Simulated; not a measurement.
## Screening in CdMoO4 (I4_1/a)

How strongly does CdMoO4 (I4_1/a) screen? Routes: perturbation theory, a sum over states and the RPA step of G0W0.

Main program and level: unnamed code; linear response on LDA, plane waves, PAW.

**1. Starting point**

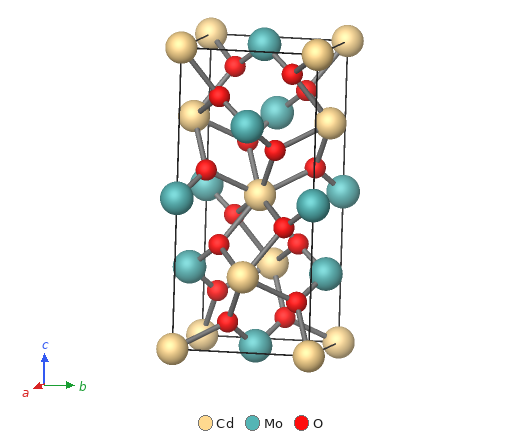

The starting structure, seen slightly off an axis (cadmium orange, molybdenum teal, oxygen red). This picture shows the conventional cell, with its axes. Some periodic images of atoms are drawn too.

Geometry: measured cell, ions relaxed with LDA. The runs that relaxed it are not among those shown. The default PAW set here is soft_2. Its files were made with PBE.

**2. Response to a homogeneous field**

The response to a uniform field gives ε∞, a yardstick for the screening that GW builds on its mesh.

This step: dielectric response by perturbation theory, LDA, plane waves, PAW.

Contents of input.yaml:

```yaml
crystal:
  lattice:
    - [-2.578, 2.578, 5.598]
    - [2.578, -2.578, 5.598]
    - [2.578, 2.578, -5.598]
  atoms:
    - { symbol: Cd, position: [0.75, 0.25, 0.5] }
    - { symbol: Cd, position: [0.0, 0.0, 0.0] }
    - { symbol: Mo, position: [0.25, 0.75, 0.5] }
    - { symbol: Mo, position: [0.5, 0.5, 0.0] }
    - { symbol: O, position: [0.0069584136, 0.907320453, 0.5872757431] }
    - { symbol: O, position: [0.657320453, 0.57004471, 0.4003620394] }
    - { symbol: O, position: [0.32004471, 0.4196826705, 0.4127242569] }
    - { symbol: O, position: [0.1696826705, 0.2569584136, 0.5996379606] }
    - { symbol: O, position: [0.7430415864, 0.342679547, 0.9127242569] }
    - { symbol: O, position: [0.092679547, 0.67995529, 0.0996379606] }
    - { symbol: O, position: [0.42995529, 0.8303173295, 0.0872757431] }
    - { symbol: O, position: [0.5803173295, 0.9930415864, 0.9003620394] }
kpoints:
  mp_grid: { grid: [6, 6, 6] }
hamiltonian:
  xc: lda
scf:
  occupations: { method: fixed }
dielectric: {}
```

Started as:

```bash
dft run input.yaml --threads 3 --pin off --max-ram 92160MiB --backend cuda --events-out ev --progress --plain --runs-dir out --devices 1 --max-vram 13GiB
```

Numbers of over 12 decimals in the logs are rounded to 6 here.

Log:

```text
GPUs: using 1 of 1 available (devices: 1).
Engine: dft, x86_64-unknown-linux-gnu
Pseudopotentials: kind: paw
Pseudopotential: Cd, paw, valence charge 20, recommended cutoff 420 eV (normal), Cd.paw
Pseudopotential: Mo, paw, valence charge 14, recommended cutoff 420 eV (normal), Mo.paw
Pseudopotential: O, paw, valence charge 6, recommended cutoff 420 eV (normal), O.paw
Functional definition: SPW92
  exchange = slater_x
  correlation = pw_c
device memory: the entry about to start is reckoned to put 4.9 GiB on a device that reports 64.1 GiB free (of which the cap on the GPU budget leaves the run 13.0 GiB)
GPU FFT provider: cuFFT
GPU libraries: cuBLAS 13.8.2, cuFFT 12.4.0, cuSOLVER 12.3.4
Crystal: 12 atoms, lattice volume = 148.819 Å³
Basis set: ecut = 420 eV, 2899 PW (Γ), exchange–correlation on 96×96×96 points (8 copies of the dense FFT grid, shifted against one another)
Bands: 70, of which v1, the nominal top of the filled ones, is band 58 counted from 1 (57 counted from 0)
Symmetry: 8 space group operations
k-points: 112 of 216 (irreducible under 1 space group operation, time reversal used)
Non-local potential: Cd, projectors of the file, l = 0: 3, l = 1: 2, l = 2: 2, l = 3: 1
Non-local potential: Mo, projectors of the file, l = 0: 3, l = 1: 2, l = 2: 2, l = 3: 1
Non-local potential: O, projectors of the file, l = 0: 2, l = 1: 2, l = 2: 1
PAW form: soft (Blöchl's): semilocal exchange-correlation on the pseudo side does not see the compensation charge
PAW frozen core: Cd, regenerated for the run's functional, and the local potential with it (the file was generated under x = pbe(κ = 0.804, μ = 0.219515), c = pbe(β = 0.066725))
PAW frozen core: Mo, regenerated for the run's functional, and the local potential with it (the file was generated under x = pbe(κ = 0.804, μ = 0.219515), c = pbe(β = 0.066725))
PAW frozen core: O, regenerated for the run's functional, and the local potential with it (the file was generated under x = pbe(κ = 0.804, μ = 0.219515), c = pbe(β = 0.066725))
PAW one-centre angular grid: Cd, 590 points (default); XC on 64 Gauss nodes
PAW one-centre angular grid: Mo, 590 points (default); XC on 64 Gauss nodes
PAW one-centre angular grid: O, 110 points (default); XC on 64 Gauss nodes
Initial density: superposition of atomic densities (neutral atoms: chi_scale 0, normalization atom), corrected by the library's trained network
Initial wavefunctions: pseudopotential atomic-orbital guess
GPU buffer pool allocated for 110592 grid points (all kernels)
GPU transforms: local potential and band sums: pruned to the plane-wave sphere, on 45×45×45
Functional: x = slater, c = lda
SCF iter   1: F=—  HF=-30364.169444 eV  |F-HF|=—  |Δ(HF+E_count)|=         —  Δρ=1.83e-2  dr2=4.22e-1  ethr=1.77e-3  ⟨swp⟩=4.4  Hψ=25044  notcnv=0  defer=949
preconditioner: auto → Resta (q_TF=auto, 2.617 Å⁻¹)  ε∞=7.4  [insulator: Δε(μ)=2.146 eV  Ē_g=11.035 eV  n_scr=36 (ndim 8)  ℏωp=27.9 eV  f_vac=0.049  ε∞_Penn≈7.4]
SCF iter   2: F=—  HF=-30364.077579 eV  |F-HF|=—  |Δ(HF+E_count)|=   9.19e-2  Δρ=6.75e-3  dr2=7.97e-2  ethr=3.64e-4  ⟨swp⟩=2.5  Hψ=13336  notcnv=0  defer=1099
SCF iter   3: F=—  HF=-30364.064381 eV  |F-HF|=—  |Δ(HF+E_count)|=   1.32e-2  Δρ=3.16e-3  dr2=1.32e-2  ethr=6.87e-5  ⟨swp⟩=2.0  Hψ=10165  notcnv=0  defer=1118
SCF iter   4: F=—  HF=-30364.061340 eV  |F-HF|=—  |Δ(HF+E_count)|=   3.04e-3  Δρ=1.20e-3  dr2=2.06e-3  ethr=1.14e-5  ⟨swp⟩=2.0  Hψ=10711  notcnv=0  defer=1120
SCF iter   5: F=—  HF=-30364.061121 eV  |F-HF|=—  |Δ(HF+E_count)|=   2.19e-4  Δρ=2.22e-4  dr2=8.96e-5  ethr=1.78e-6  ⟨swp⟩=2.1  Hψ=10315  notcnv=0  defer=940
SCF iter   6: F=—  HF=-30364.059937 eV  |F-HF|=—  |Δ(HF+E_count)|=   1.18e-3  Δρ=6.11e-5  dr2=5.03e-6  ethr=7.72e-8  ⟨swp⟩=2.0  Hψ=10708  notcnv=0  defer=848
SCF iter   7: F=—  HF=-30364.061479 eV  |F-HF|=—  |Δ(HF+E_count)|=   1.54e-3  Δρ=1.18e-5  dr2=2.73e-7  ethr=4.34e-9  ⟨swp⟩=1.5  Hψ=9999  notcnv=0  defer=848
SCF iter   8: F=—  HF=-30364.061479 eV  |F-HF|=—  |Δ(HF+E_count)|=   4.97e-8  Δρ=2.92e-6  dr2=1.47e-8  ethr=2.35e-10  ⟨swp⟩=2.0  Hψ=9317  notcnv=0  defer=848
SCF iter   9: F=—  HF=-30364.061479 eV  |F-HF|=—  |Δ(HF+E_count)|=  5.71e-10  Δρ=5.42e-7  dr2=5.03e-10  ethr=1.27e-11  ⟨swp⟩=3.0  Hψ=13604  notcnv=0  defer=848
SCF iter  10: F=-30364.061479 eV  HF=-30364.061479 eV  |F-HF|=0.00e0  |Δ(HF+E_count)|=  1.13e-10  Δρ=1.16e-7  dr2=2.18e-11  ethr=1.00e-12  ⟨swp⟩=8.1  Hψ=23662  notcnv=0
SCF 1 converged in 10 iterations: F = -30364.061479 eV  dr2 = 2.18e-11
  greatest PAW one-centre occupation: 1.000 electrons in one spin orbital (limit 2), on the Cd atom at site 1 (counted from 0), in its partial waves of l = 0
the response reads at least the filled bands of the reference SCF and the lowest empty band at each k-point, and that SCF's band table does not vouch for those bands. The notice of the band table in this run's record says why
device memory: the entry about to start is reckoned to put 1.3 GiB on a device that reports 47.8 GiB free (of which the cap on the GPU budget leaves the run 12.7 GiB)
NSCF: frozen V_eff on 1 k-points
device memory: the entry about to start is reckoned to put 1.3 GiB on a device that reports 47.9 GiB free (of which the cap on the GPU budget leaves the run 12.7 GiB)
NSCF: frozen V_eff on 1 k-points
device memory: the entry about to start is reckoned to put 1.3 GiB on a device that reports 47.9 GiB free (of which the cap on the GPU budget leaves the run 12.7 GiB)
NSCF: frozen V_eff on 1 k-points
device memory: the entry about to start is reckoned to put 1.3 GiB on a device that reports 48.0 GiB free (of which the cap on the GPU budget leaves the run 12.7 GiB)
NSCF: frozen V_eff on 1 k-points
device memory: the entry about to start is reckoned to put 0.1 GiB (of the 0.5 GiB reckoned in all, the device holds 0.4 GiB already) on a device that reports 47.8 GiB free (of which the cap on the GPU budget leaves the run 12.7 GiB)
device memory: the entry about to start is reckoned to put 4.5 GiB (of the 4.9 GiB reckoned in all, the device holds 0.4 GiB already) on a device that reports 47.8 GiB free (of which the cap on the GPU budget leaves the run 12.6 GiB)
DFPT response loops at Γ: preconditioner auto → Resta (q_TF=auto, 2.617 Å⁻¹)  ε∞=5.1 (no band partly filled); β = 1.00, the filter's whole step (`scf.mixing.beta` (0.50) is not read by the response loops at its default; to damp them type it under 1.00, their step now; it binds the ground state too); Broyden in place of MSR1
── the response to a field inside a basis, on 6×6×6 k-points: an SCF that follows is theirs, and a resumed run solves both again ──
device memory: the entry about to start is reckoned to put 0.7 GiB on a device that reports 47.4 GiB free (of which the cap on the GPU budget leaves the run 12.6 GiB)
GPU FFT provider: cuFFT
GPU libraries: cuBLAS 13.8.2, cuFFT 12.4.0, cuSOLVER 12.3.4
Bands: 59, of which v1, the nominal top of the filled ones, is band 58 counted from 1 (57 counted from 0)
k-points: 35 of 216
Initial density: handed on by an earlier stage of this run
Initial wavefunctions: pseudopotential atomic-orbital guess (no wavefunctions were taken with the density)
GPU buffer pool allocated for 110592 grid points (all kernels)
GPU transforms: band sums: pruned to the plane-wave sphere, on 45×45×45
Eigensolver: Dense (35 Hₖ)
SCF iter   1: F=—  HF=-30363.701081 eV  |F-HF|=—  |Δ(HF+E_count)|=         —  Δρ=7.72e-4  dr2=2.94e-4  ethr=1.00e-1
preconditioner: auto → Resta (q_TF=auto, 2.617 Å⁻¹)  ε∞=10.6  [insulator: Δε(μ)=2.302 eV  Ē_g=9.022 eV  n_scr=36 (ndim 8)  ℏωp=27.9 eV  f_vac=0.044  ε∞_Penn≈10.6]
SCF iter   2: F=—  HF=-30363.701027 eV  |F-HF|=—  |Δ(HF+E_count)|=   5.45e-5  Δρ=3.45e-4  dr2=7.42e-5  ethr=2.53e-7
SCF iter   3: F=—  HF=-30363.701030 eV  |F-HF|=—  |Δ(HF+E_count)|=   3.62e-6  Δρ=1.59e-4  dr2=2.40e-5  ethr=6.40e-8
SCF iter   4: F=—  HF=-30363.701028 eV  |F-HF|=—  |Δ(HF+E_count)|=   1.90e-6  Δρ=5.87e-5  dr2=6.20e-6  ethr=2.07e-8
SCF iter   5: F=—  HF=-30363.701027 eV  |F-HF|=—  |Δ(HF+E_count)|=   9.73e-7  Δρ=1.44e-5  dr2=3.78e-7  ethr=5.35e-9
SCF iter   6: F=-30363.701027 eV  HF=-30363.701027 eV  |F-HF|=8.95e-10  |Δ(HF+E_count)|=   5.24e-8  Δρ=4.15e-6  dr2=3.30e-8  ethr=3.26e-10
SCF 1 converged in 6 iterations: F = -30363.701027 eV  dr2 = 3.30e-8
device memory: the entry about to start is reckoned to put 0.1 GiB (of the 0.3 GiB reckoned in all, the device holds 0.2 GiB already) on a device that reports 51.0 GiB free (of which the cap on the GPU budget leaves the run 12.5 GiB)
device memory: the entry about to start is reckoned to put 3.4 GiB on a device that reports 50.9 GiB free (of which the cap on the GPU budget leaves the run 12.4 GiB)
DFPT response loops at Γ: mixed as the last ones told, above
SCF converged after 10 iterations
Free energy (F): -30364.061479 eV
Harris-Foulkes:  -30364.061479 eV  (|F-HF|=0.00e0)
Internal energy: -30364.061479 eV  (E = F + TS)
E sigma→0 (E₀):  -30364.061479 eV
Fermi energy:    8.508060 eV
--- Per-component energies (eV) ---
  E_band       = -1298.426543
  E_kinetic    = 3271.509152
  E_local      = -11398.083852  (includes V_loc(G=0)·N_el)
  E_nonlocal   = 778.288852
  E_hartree    = 4679.464260
  E_xc         = -1286.077222
  E_vxc        = -1633.084516  (∫ρ·V_xc dr)
  E_paw        = -15252.220153  (= ΣΔE_a)
  E_vpaw       = -1676.004872  (= ΣTr[D̂ρ^β])
  E_aug_tail   = 0.020001  (compensation charges beyond the density's cutoff)
  E_ewald      = -11160.216658
  E_core_change = 3.254142  (= ΣΔE_core)
  E_smearing   = -0.000000  (= −TS)
  E_closure    = -0.000000  (closes the sum)
  Σ components = -30364.061479   (vs F -30364.061479, Δ=0.00e0)
--- Band table (eV; the first three rows and the last of 112) ---
  k-point 0: bands = [... 54 lower, 7.9366, 8.2674, 8.5057, 8.5057, 10.8534, 12.1239, 12.3905, 12.5476, ... 8 higher]
  k-point 1: bands = [... 54 lower, 8.0446, 8.1360, 8.2344, 8.5081, 11.2260, 12.2104, 12.3778, 12.5068, ... 8 higher]
  k-point 2: bands = [... 54 lower, 7.8334, 7.9965, 8.0182, 8.3103, 11.9045, 12.3953, 12.4109, 12.6000, ... 8 higher]
  k-point 111: bands = [... 54 lower, 8.2746, 8.2746, 8.4010, 8.4010, 11.0668, 11.0668, 12.5044, 12.5044, ... 8 higher]
--- Dielectric response (ions clamped): 3 representative field directions + reference, inside a basis on a mesh of 216 k-points (Σ response iterations 18) ---
  ε∞ (high-frequency dielectric tensor):
        5.111771    -0.000000    -0.000000
       -0.000000     5.111771     0.000000
       -0.000000     0.000000     4.957209
  Born effective charges Z* (e; rows j = field, columns β = displacement):
    site 0:
         3.14822    0.16917    0.00000
        -0.16917    3.14822    0.00000
         0.00000   -0.00000    2.85482
    site 1:
         3.14822    0.16917    0.00000
        -0.16917    3.14822    0.00000
         0.00000   -0.00000    2.85482
    site 2:
         5.00999   -0.34267    0.00000
         0.34267    5.00999    0.00000
        -0.00000   -0.00000    5.11589
    site 3:
         5.00999   -0.34267    0.00000
         0.34267    5.00999    0.00000
        -0.00000   -0.00000    5.11589
    site 4:
        -2.36900    0.97436    0.87789
         0.88761   -1.71011   -0.82768
         0.98208   -0.68025   -1.99268
    site 5:
        -1.71011   -0.88761    0.82768
        -0.97436   -2.36900    0.87789
         0.68025    0.98208   -1.99268
    site 6:
        -2.36900    0.97436   -0.87789
         0.88761   -1.71011    0.82768
        -0.98208    0.68025   -1.99268
    site 7:
        -1.71011   -0.88761   -0.82768
        -0.97436   -2.36900   -0.87789
        -0.68025   -0.98208   -1.99268
    site 8:
        -2.36900    0.97436    0.87789
         0.88761   -1.71011   -0.82768
         0.98208   -0.68025   -1.99268
    site 9:
        -1.71011   -0.88761    0.82768
        -0.97436   -2.36900    0.87789
         0.68025    0.98208   -1.99268
    site 10:
        -2.36900    0.97436   -0.87789
         0.88761   -1.71011    0.82768
        -0.98208    0.68025   -1.99268
    site 11:
        -1.71011   -0.88761   -0.82768
        -0.97436   -2.36900   -0.87789
        -0.68025   -0.98208   -1.99268
  Z* charge neutrality: 3.675e-3 e pre-enforcement
  solved inside a basis spanned on kpoints, on 6×6×6 k-points, its susceptibility summed on 8×8×10: ε∞ is read to err by 2.2e-2, Z* by 3.5e-2 e (field_mesh: kpoints solves on kpoints); Z* is corrected for what the basis lacks
```

The job ended after 2.3 min (1 × NVIDIA H100 80GB HBM3 (shared by 6 runs) with 3 threads of AMD EPYC 7R13 (Zen 3), shared host; peak memory 4.6 GiB).

The column dr2 measures how far the density is from self-consistency, as an energy; F and HF (Harris–Foulkes) agree once it is small.

This step gave:

| Item | Value |
| --- | --- |
| stated error of ε∞ | 0.022 |

One over ε∞ averages 0.20, somewhat under the quarter of exact exchange in PBE0.

High-frequency dielectric tensor:

```
5.11 0.00 0.00
0.00 5.11 0.00
0.00 0.00 4.96
```

Born effective charge (e), principal values of the symmetric part by kind of site:

| atom | atoms with these values | low | middle | high | mean |
| --- | --- | --- | --- | --- | --- |
| Cd1 | 2 | 2.85 | 3.15 | 3.15 | 3.05 |
| Mo3 | 2 | 5.01 | 5.01 | 5.12 | 5.05 |
| O5 | 8 | -3.81 | -1.23 | -1.03 | -2.02 |

In full for Mo3:

```
 5.01 -0.34  0.00
 0.34  5.01  0.00
 0.00  0.00  5.12
```

**3. Independent-particle spectrum**

The independent-particle spectrum shows where the oscillator strength lies, before excitons and local fields.

This step: independent-particle optics on LDA, plane waves, PAW.

Changes to input.yaml since step 2:

```diff
@@ -24,2 +24,4 @@
   occupations: { method: fixed }
-dielectric: {}
+  n_extra_bands: 102
+output:
+  optics: { e_range: [0, 25], de: 0.1, sigma: 0.2 }
```

Log:

```text
[...]
GPUs: using 1 of 1 available (devices: 1).
[...]
GPU FFT provider: cuFFT
GPU libraries: cuBLAS 13.8.2, cuFFT 12.4.0, cuSOLVER 12.3.4
Crystal: 12 atoms, lattice volume = 148.819 Å³
Basis set: ecut = 420 eV, 2899 PW (Γ)
Bands: 160, of which v1, the nominal top of the filled ones, is band 58 counted from 1 (57 counted from 0)
Symmetry: 8 space group operations
[...]
k-points: 36 of 216
[...]
GPU buffer pool allocated for 91125 grid points (all kernels)
[...]
SCF iter   1: F=—  HF=-30364.170348 eV  |F-HF|=—  |Δ(HF+E_count)|=         —  Δρ=1.84e-2  dr2=4.24e-1  ethr=1.77e-3  ⟨swp⟩=4.0  Hψ=19154  notcnv=0  defer=3519
[...]
SCF iter  10: F=-30364.061480 eV  HF=-30364.061480 eV  |F-HF|=3.64e-12  |Δ(HF+E_count)|=   4.66e-9  Δρ=4.69e-8  dr2=2.43e-12  ethr=1.00e-12  ⟨swp⟩=12.3  Hψ=43225  notcnv=0
SCF 1 converged in 10 iterations: F = -30364.061480 eV  dr2 = 2.43e-12
[...]
Optics k sum: 0 of 36 k-points
Optics k sum: 2 of 36 k-points
[...]
Optics k sum: 36 of 36 k-points
[...]
SCF converged after 10 iterations
Free energy (F): -30364.061480 eV
[...]
Internal energy: -30364.061480 eV  (E = F + TS)
E sigma→0 (E₀):  -30364.061480 eV
Fermi energy:    8.508060 eV
[...]
--- Band table (eV; the first three rows and the last of 36) ---
  k-point 0: bands = [... 54 lower, 7.9366, 8.2674, 8.5057, 8.5057, 10.8534, 12.1239, 12.3905, 12.5476, ... 98 higher]
  k-point 1: bands = [... 54 lower, 8.0446, 8.1360, 8.2344, 8.5081, 11.2260, 12.2104, 12.3778, 12.5068, ... 98 higher]
  k-point 2: bands = [... 54 lower, 7.8334, 7.9965, 8.0182, 8.3103, 11.9045, 12.3953, 12.4109, 12.6000, ... 98 higher]
  k-point 35: bands = [... 54 lower, 8.2746, 8.2746, 8.4010, 8.4010, 11.0668, 11.0668, 12.5044, 12.5044, ... 98 higher]
```

Wall time 95 s (1 × NVIDIA H100 80GB HBM3 (shared by 6 runs) with 3 threads); peak memory 3.4 GiB.

This step gave:

```yaml
eps_infinity_without_local_fields_xx_yy_zz: 6.262, 6.262, 5.835
electrons_in_the_f_sum_xx_yy_zz: 73.68, 73.68, 73.92
bands_in_the_explicit_sum_the_static_value_is_completed_to_all_bands: 160
```

The sum gives ε∞ = 6.26 and 5.83 without local fields.

The ε₂ has structure finer than the step of the table below, so its rows give means over 2 eV, whole bins alone (the curve runs from 0 to 25 eV). Peaks (eV: height): xx=yy 4.2: 9.24, 7.1: 9.91; zz 4.7: 7.63, 7.1: 9.05.

Independent particles, no local fields, Gaussian width 0.2 eV. The ε₂ by photon energy; means over each step:

| photon energy (eV) | xx=yy | zz |
| --- | --- | --- |
| 2 | 0.200 | 0.0903 |
| 4 | 5.23 | 4.61 |
| 6 | 5.83 | 4.80 |
| 8 | 6.04 | 6.00 |
| 10 | 2.29 | 2.87 |
| 12 | 1.80 | 1.71 |
| 14 | 1.69 | 1.51 |
| 16 | 1.57 | 1.37 |
| 18 | 1.29 | 1.58 |
| 20 | 1.35 | 1.27 |
| 22 | 1.02 | 1.03 |
| 24 | 0.829 | 0.840 |

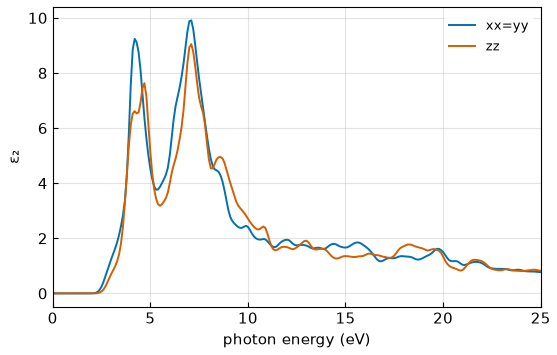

ε₂, plotted against photon energy.

The loss function has structure finer than the step of the table below, so its rows give means over 2 eV, whole bins alone (the curve runs from 0 to 25 eV). Peaks (eV: height): xx=yy 16.7: 0.748, 22.4: 0.933; zz 11.4: 0.634, 14.3: 0.658, 20.4: 0.979, 22.5: 0.950.

Independent particles, no local fields, Gaussian width 0.2 eV. Loss function against photon energy; means over each step:

| photon energy (eV) | xx=yy | zz |
| --- | --- | --- |
| 2 | 0.00274 | 0.00149 |
| 4 | 0.0618 | 0.0563 |
| 6 | 0.0934 | 0.104 |
| 8 | 0.174 | 0.175 |
| 10 | 0.433 | 0.355 |
| 12 | 0.509 | 0.542 |
| 14 | 0.501 | 0.581 |
| 16 | 0.586 | 0.531 |
| 18 | 0.608 | 0.483 |
| 20 | 0.663 | 0.758 |
| 22 | 0.836 | 0.786 |
| 24 | 0.885 | 0.820 |

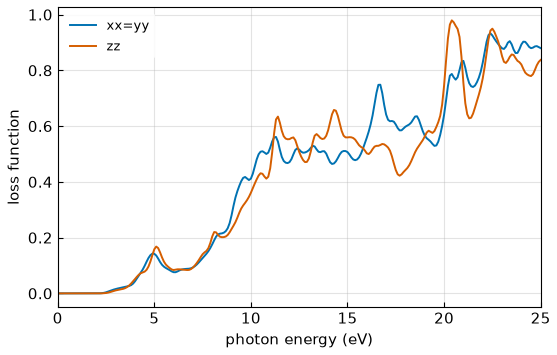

Loss function against photon energy.

(Continued in part 2 of 2.)

[Paths, hosts, dates, memory and timing lines, banners, echoed tables and standing remarks are left out of the program output.]

[Logs are printed without paths, hosts, clocks, repeated set-up lines and the standing remarks that a program may print on its own settings, such as how far it seeks lower states.]

[Runs of the session that timed out or met a known fault of the program may be left out.]

[Cells called generated may have been cut or substituted from an entry of the Crystallography Open Database or the Materials Project.]

[Hosts, paths, dates, database ids (printed as entryN), source tags and the programs' standing remarks are cut or masked in the printed files.]
